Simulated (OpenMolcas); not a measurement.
Multiconfigurational calculation, with input and output: Pr⁴⁺

- system: Pr⁴⁺, among 6 point charges of −1 e at 3.06 Å, trigonal prism (D3h), axial distortion 0.96, whose field is part of the energies.
- method: state-averaged CASSCF, active space 1 electron in the shell 4f, basis ANO-RCC-VDZP, DKH2 scalar Hamiltonian, spin-orbit coupling by RASSI with atomic mean-field integrals (OpenMolcas)

Input file:
```
&GATEWAY
Coord
1

Pr 0.0 0.0 0.0
Basis=ANO-RCC-VDZP
Group=NoSym
NoMove
AngMom=0.0 0.0 0.0
AMFI
XField
6 Angstrom 0
2.242890 0.000000 2.081597 -1.000000
-1.121445 1.942399 2.081597 -1.000000
-1.121445 -1.942399 2.081597 -1.000000
2.242890 0.000000 -2.081597 -1.000000
-1.121445 1.942399 -2.081597 -1.000000
-1.121445 -1.942399 -2.081597 -1.000000
&SEWARD
&RASSCF
FileOrb=start.orb
Symmetry=1
Spin=2
nActEl=1 0 0
Inactive=27
Ras2=7
CIRoot=7 7 1
SDav=7
CIMx=300
Iter=120 100
PrWF=0.3
OrbListing=Nothing
MaxOrb=0
>>> COPY $Project.JobIph JOB001
&RASSI
NrOfJobIphs=1 7
1 2 3 4 5 6 7
IphNames
JOB001
EJob
SpinOrbit
DIPRint=1.0
SOCoupling=1000.0
Subsets=2
Property=9
'ANGMOM' 1 'ANGMOM' 2 'ANGMOM' 3 'MLTPL  1' 1 'MLTPL  1' 2 'MLTPL  1' 3
'AMFI' 1 'AMFI' 2 'AMFI' 3
SOProperty=3
'ANGMOM' 1 'ANGMOM' 2 'ANGMOM' 3
```

The file start.orb holds starting orbitals from an earlier step. A driver script formed the levels outside the program, from RASSI's spin-orbit matrix and the active-space energies, averaged over the components of each term or state.

Launched with:
```bash
OMP_NUM_THREADS=1 MOLCAS_MEM=2252 MOLCAS_PROJECT=a pymolcas a.inp > a.log  # once for each step of the input, in one work folder
```

Log (extracts):
```
--- SEWARD ---
Basis set label: PR.ANO-RCC...7S6P4D2F1G.

      Electronic valence basis set:
      ------------------
      Associated Effective Charge  59.000000 au
      Associated Actual Charge     59.000000 au
      Nuclear Model: Point charge

      Shell  nPrim  nBasis  Cartesian Spherical Contaminant
         s      25       7        X
         p      22       6        X
         d      15       4                 X
         f      11       2                 X
         g       4       1                 X
                  Relativistic Douglas-Kroll-Hess integrals:
                    - DKH order of Hamiltonian: 2
                    - DKH order of Properties : 0
                  Atomic mean-field integrals
--- RASSCF ---
Wave function specifications:
      -----------------------------

      Number of closed shell electrons          54
      Number of electrons in active shells       1
      Max number of holes in RAS1 space          0
      Max nr of electrons in RAS3 space          0
      Number of inactive orbitals               27
      Number of active orbitals                  7
      Number of secondary orbitals              34
      Spin quantum number                      0.5
      State symmetry                             1
Orbital specifications:
      -----------------------

      Symmetry species                           1
                                                 a
      Frozen orbitals                            0
      Inactive orbitals                         27
      Active orbitals                            7
      RAS1 orbitals                              0
      RAS2 orbitals                              7
      RAS3 orbitals                              0
      Secondary orbitals                        34
      Deleted orbitals                           0
      Number of basis functions                 68
      Number of CSFs                             7
      Number of root(s) required                 7
      Iter CI   SX   CI       RASSCF       Energy    max ROT     max BLB   max BLB  Level Ln srch  Step   QN
          iter iter root      energy       change     param      element    value   shift minimum  type update
 Nr of preliminary CI iterations:   1
      Total energies have been shifted. Add                -9000.00 au
        1   1    8    0  -230.94777244    0.00E+00  -1.76E-01*  27  42 1 -4.57E-01*  0.01   0.00    SX    NO
        2   1    7    0  -231.24314425   -2.95E-01* -5.62E-02   21  50 1  8.84E-02*  0.34   0.00    SX    NO
        3   1    6    0  -231.25316203   -1.00E-02* -1.10E-02   27  39 1  1.54E-02*  0.28   0.00    SX    NO
        4   1    6    0  -231.25364409   -4.82E-04* -2.93E-03   21  50 1  3.92E-03*  0.29   0.00    SX    NO
        5   1    5    0  -231.25367028   -2.62E-05* -4.12E-04   27  39 1  9.04E-04*  0.29   0.93    QN   YES
        6   1    5    0  -231.25367191   -1.63E-06* -1.78E-04   27  39 1  1.47E-04*  0.29   1.17    QN   YES
        7   1    5    0  -231.25367199   -7.62E-08*  1.01E-04   26  30 1  6.34E-05   0.29   1.03    QN   YES
        8   1    4    0  -231.25367200   -1.00E-08* -2.46E-05   27  39 1 -2.67E-05   0.29   1.14    QN   YES
        9   1    3    0  -231.25367200   -1.91E-09   4.69E-06   26  30 1  4.68E-06   0.29   1.15    QN   YES
      Convergence after  9 iterations
       10   1    3    0  -231.25367200   -1.09E-10   4.69E-06   27  31 1 -2.31E-06   0.29   1.15    QN   YES
      Natural orbitals and occupation numbers for root  1
      sym 1:   1.000000   0.000000   0.000000   0.000000  -0.000000   0.000000   0.000000
      Natural orbitals and occupation numbers for root  2
      sym 1:   1.000000   0.000000  -0.000000   0.000000   0.000000   0.000000   0.000000
      Natural orbitals and occupation numbers for root  3
      sym 1:   0.000000  -0.000000  -0.000000  -0.000000  -0.000000   1.000000  -0.000000
::    RASSCF root number  1 Total energy:  -9231.25484084
::    RASSCF root number  2 Total energy:  -9231.25482604
::    RASSCF root number  3 Total energy:  -9231.25349981
::    RASSCF root number  4 Total energy:  -9231.25349981
::    RASSCF root number  5 Total energy:  -9231.25303908
::    RASSCF root number  6 Total energy:  -9231.25303908
::    RASSCF root number  7 Total energy:  -9231.25295934
--- RASSI ---
SPIN-FREE ENERGIES:
  (Shifted by EMIN (a.u.) =      -9231.2548408394)

 SF State       Relative EMIN(au)   Rel lowest level(eV)    D:o, cm**(-1)      L_eff

     1             0.0000000000        0.0000000000              0.0000         3.0
     2             0.0000147999        0.0004027246              3.2482         3.0
     3             0.0013410250        0.0364911487            294.3210         3.0
     4             0.0013410250        0.0364911487            294.3210         3.0
     5             0.0018017590        0.0490283594            395.4404         3.0
     6             0.0018017590        0.0490283594            395.4404         3.0
     7             0.0018815038        0.0511983280            412.9424         3.0
     Dipole printing threshold changed to   1.00000000E+00

++ Dipole transition strengths (spin-free states):
   -----------------------------------------------
     for osc. strength at least  1.00000000E+00

  ( Max oscillator strength is only    5.0135740549536304E-010 )
--
Eigenvalues of complex Hamiltonian:
   -----------------------------------
  (Shifted by EMIN (a.u.) =      -9231.2548408394)

 SO State       Relative EMIN(au)   Rel lowest level(eV)    D:o, cm**(-1)     J-value

     1            -0.0079964343        0.0000000000              0.0000         1.2
     2            -0.0079964343        0.0000000000              0.0000         1.2
     3            -0.0067199325        0.0347353833            280.1598         2.1
     4            -0.0067199325        0.0347353833            280.1598         2.1
     5            -0.0063579009        0.0445867645            359.6165         2.5
     6            -0.0063579009        0.0445867645            359.6165         2.5
     7             0.0061413860        0.3847096878           3102.8929         1.4
     8             0.0061413860        0.3847096878           3102.8929         1.4
     9             0.0073053204        0.4163819555           3358.3470         2.6
    10             0.0073053204        0.4163819555           3358.3470         2.6
    11             0.0078171093        0.4303084416           3470.6716         3.2
    12             0.0078171093        0.4303084416           3470.6716         3.2
    13             0.0079923237        0.4350762675           3509.1268         3.5
    14             0.0079923237        0.4350762675           3509.1268         3.5
Weights of the five most important spin-orbit-free states for each spin-orbit state.

 SO State  Total energy (au)           Spin-free states, spin, and weights
 -------------------------------------------------------------------------------------------------------
    1        -0.007996       1 0.5  0.4394    2 0.5  0.4384    3 0.5  0.0611    4 0.5  0.0611    7 0.5  0.0000
    2        -0.007996       1 0.5  0.4394    2 0.5  0.4384    3 0.5  0.0611    4 0.5  0.0611    7 0.5  0.0000
    3        -0.006720       4 0.5  0.3636    3 0.5  0.3636    5 0.5  0.1364    6 0.5  0.1364    7 0.5  0.0000
    4        -0.006720       4 0.5  0.3636    3 0.5  0.3636    5 0.5  0.1364    6 0.5  0.1364    7 0.5  0.0000
    5        -0.006358       7 0.5  0.4258    6 0.5  0.2871    5 0.5  0.2871    4 0.5  0.0000    3 0.5  0.0000
    6        -0.006358       7 0.5  0.4258    6 0.5  0.2871    5 0.5  0.2871    4 0.5  0.0000    3 0.5  0.0000
    7         0.006141       1 0.5  0.5003    2 0.5  0.4997    3 0.5  0.0000    4 0.5  0.0000    5 0.5  0.0000
    8         0.006141       1 0.5  0.5003    2 0.5  0.4997    3 0.5  0.0000    4 0.5  0.0000    5 0.5  0.0000
    9         0.007305       3 0.5  0.4389    4 0.5  0.4389    2 0.5  0.0619    1 0.5  0.0603    7 0.5  0.0000
   10         0.007305       3 0.5  0.4389    4 0.5  0.4389    2 0.5  0.0619    1 0.5  0.0603    7 0.5  0.0000
   11         0.007817       5 0.5  0.3636    6 0.5  0.3636    4 0.5  0.1364    3 0.5  0.1364    7 0.5  0.0000
   12         0.007817       5 0.5  0.3636    6 0.5  0.3636    4 0.5  0.1364    3 0.5  0.1364    7 0.5  0.0000
```

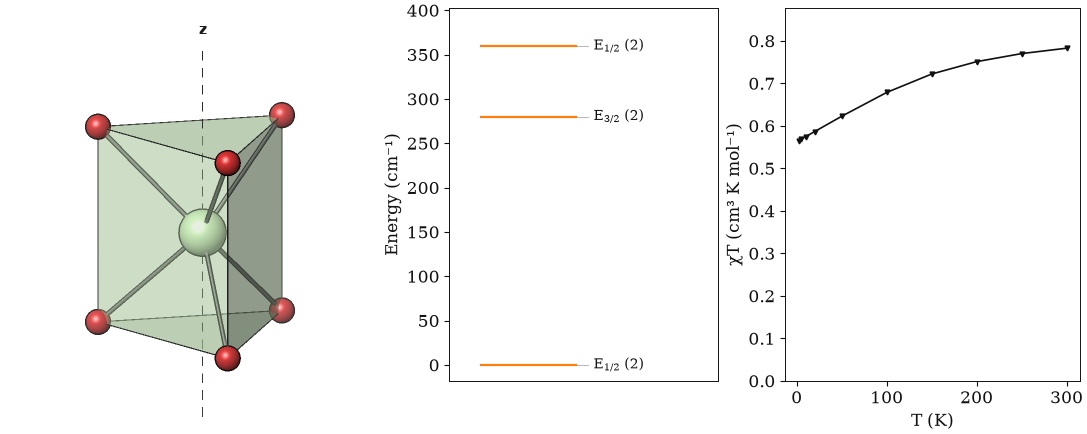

Figure 1. Pr⁴⁺ (4f) among 6 point charges of −1 e at 3.06 Å, arranged as: trigonal prism (D3h), axial distortion 0.96, with its levels and susceptibility. Labels give the representation in O, Td, D4 or D3 as the site allows (double group for half-integer spin) where it could be assigned and, in brackets, the degeneracy; spin-free states, where drawn, share the zero of the spin-orbit levels. Powder susceptibility by Van Vleck's formula. The ground level is E₁/₂, a Kramers doublet, 100 % from states of spin multiplicity 2, effective J = 2.50, with |mJ| = 5/2 the largest share (100 %). Its principal g values are 0.00, 0.00 and 4.24, easy-axis. The next level lies at 280 cm⁻¹ (E₃/₂). The lowest J multiplet spreads over 360 cm⁻¹. χT is 0.565 cm³ K mol⁻¹ at 2 K and 0.783 at 300 K, an effective moment of 2.50 μB.

Results in brief:

- outcome: converged
- energy of the lowest spin-free term: −9231.25484 hartree
- energy of the lowest spin-orbit level: −9231.26284 hartree
- largest spread among components of a term: 0.0 cm⁻¹
- hardware: 1 thread of Arm Neoverse V2, 24 GiB of memory available, shared host
- wall time: 2.4 s

Notes:

Caveats: point charges have no covalency.
